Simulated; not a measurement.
# H2Cl (doublet): the correlation ladder at distance H1–H2 along a hydrogen transfer = 0.926 Å, 6-31G

How much of the correlation energy of H2Cl (doublet) does each wave-function method recover here?

Method: 6-31G, core rule «outside noble gas», up to 5 orbitals frozen; program: unnamed code, Gaussian basis.

The runs, in order: UHF; CCSD(T) on ROHF; CCSD(T) on UHF; BCCD(T) on ROHF; CISD; CCSDT(Q) on ROHF; CCSDT(Q) on UHF; CISDTQ; CASSCF and MRCISD+Q, 3 electrons in 3 orbitals; CASSCF and NEVPT2, 3 electrons in 3 orbitals; CASSCF and MRCISD+Q, 9 electrons in 6 orbitals; CASSCF and NEVPT2, 9 electrons in 6 orbitals; Full CI.

12 further runs of the same task are left out: 2 for a mislabelled method, 1 that didn't finish, 9 set aside as unsound or not needed.

**1. What is computed**

The geometry derives from fragments relaxed apart (PBE0/def2-TZVP) and kept rigid, so it is no stationary point. A hydrogen atom is moved between rigid fragments.

3 atoms, charge 0, spin multiplicity 2.

Atoms are counted from 1 here; the program's logs count them from 0.

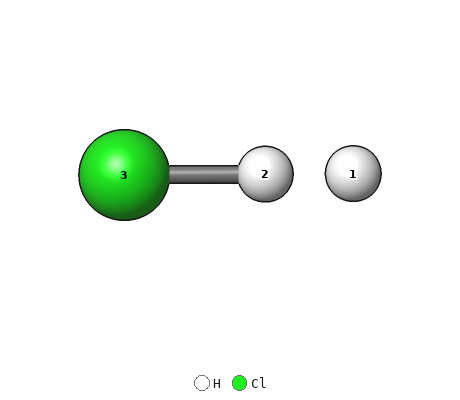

The geometry (hydrogen white, chlorine green); atoms are numbered from 1 in the order of the file.

Geometry (Å):

| atom | x (Å) | y (Å) | z (Å) |
| --- | --- | --- | --- |
| H1 | 0.0000 | 0.0000 | -1.1123 |
| H2 | 0.0000 | 0.0000 | -0.1863 |
| Cl3 | 0.0000 | 0.0000 | 1.2987 |

In the tables R marks a restricted open-shell determinant and U an unrestricted one; 'pair' is the active space of 3 electrons in 3 orbitals; 'valence' is the active space of 9 electrons in 6 orbitals; energies count from the table's Hartree-Fock row.

**2. UHF**

The input, in.yaml:

```yaml
crystal:
  periodic: [false, false, false]
  atoms:
    - {symbol: H, position_ang: [0.000000, 0.000000, -1.112333]}
    - {symbol: H, position_ang: [0.000000, 0.000000, -0.186333]}
    - {symbol: Cl, position_ang: [0.000000, 0.000000, 1.298667]}
basis:
  gaussian: {orbitals: 6-31G}
magnetization: {spin_polarized: true, initial_magnetization: 1}
hamiltonian: {xc: hf}
output: {orbitals: {seedname: orbitals}}
```

Run with:

```
$ dft run in.yaml --threads 1 --pin off --events-out ev --progress --plain --max-ram 2393MiB
```

Log:

```text
Functional definition: HF
  name "HF"
  cite "Fock, Z. Phys. 61, 126 (1930) doi:10.1007/BF01340294"
  parent pbe
  exchange = exact_x
  correlation = 0
204 factors; integrals over basis functions are off by at most 7.3e-4 eV
mean field evaluation 1: about -12530.8048 eV, gradient 8.2e0 eV
mean field evaluation 2: about -12530.8065 eV, gradient 8.2e0 eV
mean field evaluation 4: about -12531.5213 eV, gradient 1.3e0 eV
mean field evaluation 8: about -12531.5535 eV, gradient 5.9e-3 eV
mean field -12531.55349499 eV, -460.5260967488 hartree, gradient 3.2e-5 eV, S^2 0.789303; 0 other end points of the search recorded, 0 dependent functions left out
reference -12531.55349499 eV, -460.5260967488 hartree; 10, 9 occupied and 7, 8 virtual orbitals, 204 factors
Total energy: -12531.55349499 eV, -460.5260967488 hartree
```

Wall time 0.09 s (1 thread of Arm Neoverse V1, shared host).

From the report: ⟨S²⟩ of the determinant 0.789 (pure doublet: 0.75).

**3. CCSD(T) on ROHF**

Changes to in.yaml since step 2:

```diff
@@ -8,4 +8,3 @@
   gaussian: {orbitals: 6-31G}
-magnetization: {spin_polarized: true, initial_magnetization: 1}
-hamiltonian: {xc: hf}
-output: {orbitals: {seedname: orbitals}}
+magnetization: {spin_polarized: false, initial_magnetization: 1}
+correlation: {method: ccsd_t, electrons: outside_noble_gas}
```

Same command.

Log (excerpt; [...] marks lines left out):

```text
Functional definition: HF
  name "HF"
  cite "Fock, Z. Phys. 61, 126 (1930) doi:10.1007/BF01340294"
  parent pbe
[...]
204 factors; integrals over basis functions are off by at most 7.3e-4 eV
[...]
mean field -12531.26428567 eV, -460.5154685023 hartree, gradient 1.2e-6 eV, S^2 0.750000; 3 other end points of the search recorded, 0 dependent functions left out
[...]
determinant -12531.26428567 eV, -460.5154685023 hartree, with singles and doubles -12533.27497102 eV, -460.5893598261 hartree
determinant -12529.76611033 eV, -460.4604115742 hartree, with singles and doubles -12531.31854824 eV, -460.5174626149 hartree
5 core orbitals not correlated: weight in the atoms' cores, before any rotation towards them, 1.000 or more for the frozen orbitals, at most 0.000 for the correlated occupied ones
reference -12531.26428567 eV, -460.5154685023 hartree; 5, 4 occupied and 7, 8 virtual orbitals, 204 factors
second order -1.50851489 eV of doubles, -0.14161541 eV of singles
cycle   1  -2.01071045 eV  change   -2.5e-5 eV  update   1.3e-4
[...]
cycle   4  -2.01069185 eV  change    1.9e-6 eV  update   8.4e-6
perturbative correction -0.01779559 eV, -0.0006539761 hartree
Total energy: -12533.29277312 eV, -460.5900140410 hartree
```

It took 0.36 s on 1 thread of Arm Neoverse V1, shared host.

From the report: correlation -2.0285 eV; T1 0.021; largest double amplitude 0.09.

**4. CCSD(T) on UHF**

Changes to in.yaml since step 3:

```diff
@@ -8,3 +8,3 @@
   gaussian: {orbitals: 6-31G}
-magnetization: {spin_polarized: false, initial_magnetization: 1}
+magnetization: {spin_polarized: true, initial_magnetization: 1}
 correlation: {method: ccsd_t, electrons: outside_noble_gas}
```

Launched as before.

Log (excerpt; [...] marks lines left out):

```text
Functional definition: HF
  name "HF"
  cite "Fock, Z. Phys. 61, 126 (1930) doi:10.1007/BF01340294"
  parent pbe
[...]
204 factors; integrals over basis functions are off by at most 7.3e-4 eV
[...]
mean field -12531.55349499 eV, -460.5260967488 hartree, gradient 1.4e-6 eV, S^2 0.789303; 1 other end points of the search recorded, 0 dependent functions left out
determinant -12531.55349499 eV, -460.5260967488 hartree, with singles and doubles -12533.27808436 eV, -460.5894742393 hartree
determinant -12529.77744675 eV, -460.4608281800 hartree, with singles and doubles -12531.31867206 eV, -460.5174671652 hartree
5 core orbitals not correlated: weight in the atoms' cores, before any rotation towards them, 1.000 or more for the frozen orbitals, at most 0.000 for the correlated occupied ones
reference -12531.55349499 eV, -460.5260967488 hartree; 5, 4 occupied and 7, 8 virtual orbitals, 204 factors
second order -1.33762373 eV of doubles, -0.00000000 eV of singles
cycle   1  -1.72457382 eV  change    1.6e-5 eV  update   7.5e-5
[...]
cycle   4  -1.72456041 eV  change   -5.5e-7 eV  update   5.9e-6
perturbative correction -0.01529385 eV, -0.0005620387 hartree
Total energy: -12533.29334925 eV, -460.5900352136 hartree
```

It took 0.36 s on 1 thread of Arm Neoverse V1, shared host.

From the report: ⟨S²⟩ of the determinant 0.789 (pure doublet: 0.75); correlation -1.7399 eV; T1 0.013; largest double amplitude 0.09.

**5. BCCD(T) on ROHF**

Changes to in.yaml since step 4:

```diff
@@ -8,3 +8,3 @@
   gaussian: {orbitals: 6-31G}
-magnetization: {spin_polarized: true, initial_magnetization: 1}
-correlation: {method: ccsd_t, electrons: outside_noble_gas}
+magnetization: {spin_polarized: false, initial_magnetization: 1}
+correlation: {method: bccd_t, electrons: outside_noble_gas}
```

Launched as before.

Log (excerpt; [...] marks lines left out):

```text
Functional definition: HF
  name "HF"
  cite "Fock, Z. Phys. 61, 126 (1930) doi:10.1007/BF01340294"
  parent pbe
[...]
204 factors; integrals over basis functions are off by at most 7.3e-4 eV
[...]
mean field -12531.26428567 eV, -460.5154685023 hartree, gradient 1.2e-6 eV, S^2 0.750000; 3 other end points of the search recorded, 0 dependent functions left out
[...]
determinant -12531.26428567 eV, -460.5154685023 hartree, with singles and doubles -12533.27497102 eV, -460.5893598261 hartree
determinant -12529.76611033 eV, -460.4604115742 hartree, with singles and doubles -12531.31854824 eV, -460.5174626149 hartree
5 core orbitals not correlated: weight in the atoms' cores, before any rotation towards them, 1.000 or more for the frozen orbitals, at most 0.000 for the correlated occupied ones
reference -12531.26428567 eV, -460.5154685023 hartree; 5, 4 occupied and 7, 8 virtual orbitals, 204 factors
second order -1.50851489 eV of doubles, -0.14161541 eV of singles
cycle   1  -2.01454652 eV  change   -3.9e-3 eV  update   5.0e-3
[...]
cycle   8  -2.01005705 eV  change   -7.5e-6 eV  update   2.8e-6
perturbative correction -0.01870138 eV, -0.0006872631 hartree
Total energy: -12533.29304410 eV, -460.5900239996 hartree
```

It took 0.48 s on 1 thread of Arm Neoverse V1, shared host.

From the report: correlation -2.0288 eV; largest double amplitude 0.09.

**6. CISD**

Changes to in.yaml since step 5:

```diff
@@ -9,2 +9,2 @@
 magnetization: {spin_polarized: false, initial_magnetization: 1}
-correlation: {method: bccd_t, electrons: outside_noble_gas}
+correlation: {active_space: {ras: {orbitals: [4, 1, 7], electrons: 9, max_holes: 2, max_particles: 2}, fixed_orbitals: true}}
```

Launched as before.

Log:

```text
Functional definition: HF
  name "HF"
  cite "Fock, Z. Phys. 61, 126 (1930) doi:10.1007/BF01340294"
  parent pbe
  exchange = exact_x
  correlation = 0
204 factors; integrals over basis functions are off by at most 7.3e-4 eV
mean field evaluation 1: about -12530.7337 eV, gradient 9.5e0 eV
mean field evaluation 2: about -12530.7352 eV, gradient 9.5e0 eV
mean field evaluation 4: about -12531.2597 eV, gradient 6.3e-1 eV
mean field evaluation 8: about -12531.2641 eV, gradient 5.7e-2 eV
mean field evaluation 16: about -12529.7661 eV, gradient 1.9e-2 eV
mean field -12531.26428567 eV, -460.5154685023 hartree, gradient 1.2e-6 eV, S^2 0.750000; 3 other end points of the search recorded, 0 dependent functions left out
reference -12531.26428567 eV, -460.5154685023 hartree; 10, 9 occupied and 7, 8 virtual orbitals, 204 factors
state -12533.22243632 eV, -460.5874292115 hartree
Total energy: -12533.22243632 eV, -460.5874292115 hartree
```

Run time: 0.21 s. Hardware: 1 thread of Arm Neoverse V1, shared host.

From the report: 674 determinants.

**7. CCSDT(Q) on ROHF**

Changes to in.yaml since step 6:

```diff
@@ -9,2 +9,2 @@
 magnetization: {spin_polarized: false, initial_magnetization: 1}
-correlation: {active_space: {ras: {orbitals: [4, 1, 7], electrons: 9, max_holes: 2, max_particles: 2}, fixed_orbitals: true}}
+correlation: {method: ccsdt_q, electrons: outside_noble_gas}
```

Same command.

Log (excerpt; [...] marks lines left out):

```text
Functional definition: HF
  name "HF"
  cite "Fock, Z. Phys. 61, 126 (1930) doi:10.1007/BF01340294"
  parent pbe
[...]
316 factors; integrals over basis functions are off by at most 1.2e-7 eV
[...]
mean field -12531.26438361 eV, -460.5154721015 hartree, gradient 1.2e-6 eV, S^2 0.750000; 3 other end points of the search recorded, 0 dependent functions left out
[...]
determinant -12531.26438361 eV, -460.5154721015 hartree, with singles and doubles -12533.27503624 eV, -460.5893622228 hartree
determinant -12529.76621458 eV, -460.4604154053 hartree, with singles and doubles -12531.31864817 eV, -460.5174662874 hartree
5 core orbitals not correlated: weight in the atoms' cores, before any rotation towards them, 1.000 or more for the frozen orbitals, at most 0.000 for the correlated occupied ones
reference -12531.26438361 eV, -460.5154721015 hartree; 5, 4 occupied and 7, 8 virtual orbitals, 316 factors
second order -1.50853464 eV of doubles, -0.14161331 eV of singles
cycle   1  -1.89415986 eV  change   -2.4e-1 eV  update   4.3e-2
[...]
cycle  11  -2.03276873 eV  change   -3.4e-7 eV  update   9.6e-7
perturbative correction -0.00089481 eV, -0.0000328835 hartree
Total energy: -12533.29804714 eV, -460.5902078579 hartree
```

It took 2.7 s on 1 thread of Arm Neoverse V1, shared host.

From the report: correlation -2.0337 eV; T1 0.020; largest double amplitude 0.09.

**8. CCSDT(Q) on UHF**

Changes to in.yaml since step 7:

```diff
@@ -8,3 +8,3 @@
   gaussian: {orbitals: 6-31G}
-magnetization: {spin_polarized: false, initial_magnetization: 1}
+magnetization: {spin_polarized: true, initial_magnetization: 1}
 correlation: {method: ccsdt_q, electrons: outside_noble_gas}
```

Launched as before.

Log (excerpt; [...] marks lines left out):

```text
Functional definition: HF
  name "HF"
  cite "Fock, Z. Phys. 61, 126 (1930) doi:10.1007/BF01340294"
  parent pbe
[...]
316 factors; integrals over basis functions are off by at most 1.2e-7 eV
[...]
mean field -12531.55358899 eV, -460.5261002031 hartree, gradient 1.4e-6 eV, S^2 0.789303; 1 other end points of the search recorded, 0 dependent functions left out
determinant -12531.55358899 eV, -460.5261002031 hartree, with singles and doubles -12533.27814945 eV, -460.5894766312 hartree
determinant -12529.77755157 eV, -460.4608320318 hartree, with singles and doubles -12531.31877223 eV, -460.5174708464 hartree
5 core orbitals not correlated: weight in the atoms' cores, before any rotation towards them, 1.000 or more for the frozen orbitals, at most 0.000 for the correlated occupied ones
reference -12531.55358899 eV, -460.5261002031 hartree; 5, 4 occupied and 7, 8 virtual orbitals, 316 factors
second order -1.33764394 eV of doubles, -0.00000000 eV of singles
cycle   1  -1.56877348 eV  change   -2.3e-1 eV  update   4.4e-2
[...]
cycle  12  -1.74383288 eV  change    1.2e-7 eV  update   3.7e-7
perturbative correction -0.00067838 eV, -0.0000249300 hartree
Total energy: -12533.29810025 eV, -460.5902098096 hartree
```

It took 2.4 s on 1 thread of Arm Neoverse V1, shared host.

From the report: ⟨S²⟩ of the determinant 0.789 (pure doublet: 0.75); correlation -1.7445 eV; T1 0.013; largest double amplitude 0.09.

**9. CISDTQ**

Changes to in.yaml since step 8:

```diff
@@ -8,3 +8,3 @@
   gaussian: {orbitals: 6-31G}
-magnetization: {spin_polarized: true, initial_magnetization: 1}
-correlation: {method: ccsdt_q, electrons: outside_noble_gas}
+magnetization: {spin_polarized: false, initial_magnetization: 1}
+correlation: {active_space: {ras: {orbitals: [4, 1, 7], electrons: 9, max_holes: 4, max_particles: 4}, fixed_orbitals: true}}
```

The command is unchanged.

Log:

```text
Functional definition: HF
  name "HF"
  cite "Fock, Z. Phys. 61, 126 (1930) doi:10.1007/BF01340294"
  parent pbe
  exchange = exact_x
  correlation = 0
204 factors; integrals over basis functions are off by at most 7.3e-4 eV
mean field evaluation 1: about -12530.7337 eV, gradient 9.5e0 eV
mean field evaluation 2: about -12530.7352 eV, gradient 9.5e0 eV
mean field evaluation 4: about -12531.2597 eV, gradient 6.3e-1 eV
mean field evaluation 8: about -12531.2641 eV, gradient 5.7e-2 eV
mean field evaluation 16: about -12529.7661 eV, gradient 1.9e-2 eV
mean field -12531.26428567 eV, -460.5154685023 hartree, gradient 1.2e-6 eV, S^2 0.750000; 3 other end points of the search recorded, 0 dependent functions left out
reference -12531.26428567 eV, -460.5154685023 hartree; 10, 9 occupied and 7, 8 virtual orbitals, 204 factors
state -12533.29673407 eV, -460.5901596035 hartree
Total energy: -12533.29673407 eV, -460.5901596035 hartree
```

Wall time 0.96 s (1 thread of Arm Neoverse V1, shared host).

From the report: 21,248 determinants.

(Continued in part 2 of 2.)
